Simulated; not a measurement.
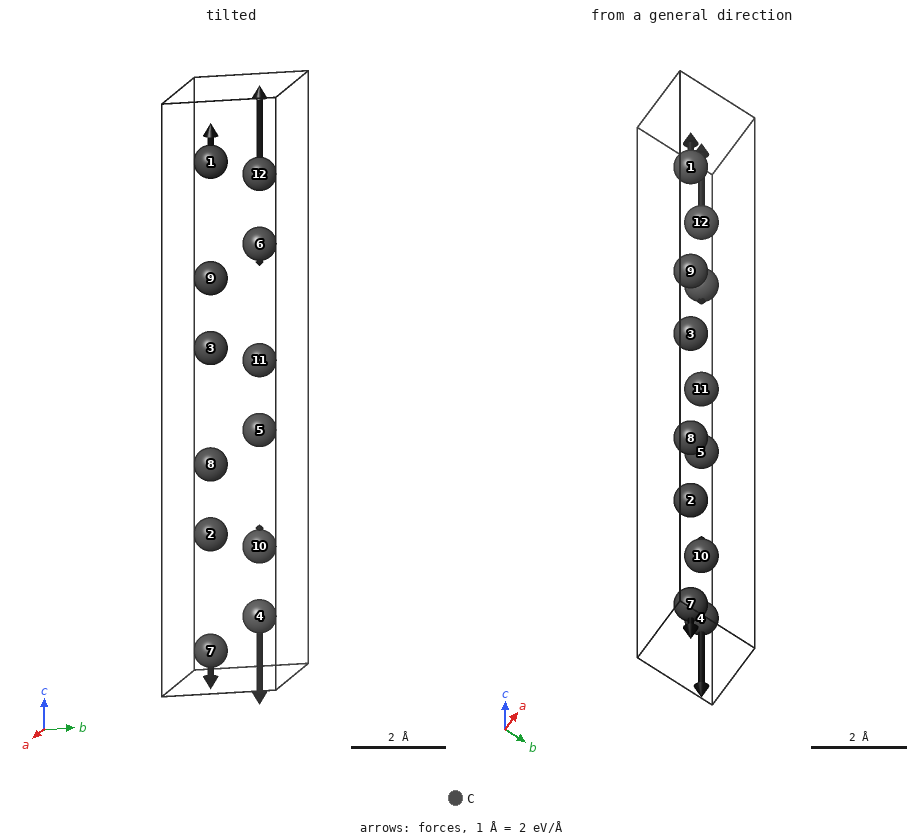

This spheres-only model is shown slightly off an axis and from a general direction. One simulation cell is framed, with atoms on its boundary repeated. The arrows are the computed forces on the atoms.

System: C. Calculation details: unnamed code, DFT r2SCAN, scalar-relativistic, plane waves, PAW; a 500 eV plane-wave basis, k-points on a 10×10×2 grid, Gaussian smearing of 0.05 eV, no spin polarisation.

> Are the forces small enough to call this converged?

No. The atoms still feel forces of up to about 3.2 eV/Å, far above a usual threshold of 0.01 to 0.03 eV/Å.

> Name the atom under the greatest force.

C4 and C12, about 3.2 eV/Å.

The structure comes from an entry, possibly a prediction, of the Crystallography Open Database. The cell was then strained or its atoms displaced on purpose. It went into a calculation with the program.

The r2SCAN single point behind this (12 atoms in its input) took 18 s of wall time on 2 threads of Intel Xeon at 2.5 GHz (Skylake/Cascade Lake), with a peak memory of 0.49 GiB. The host was shared, so the time is rough. The program was a development build.
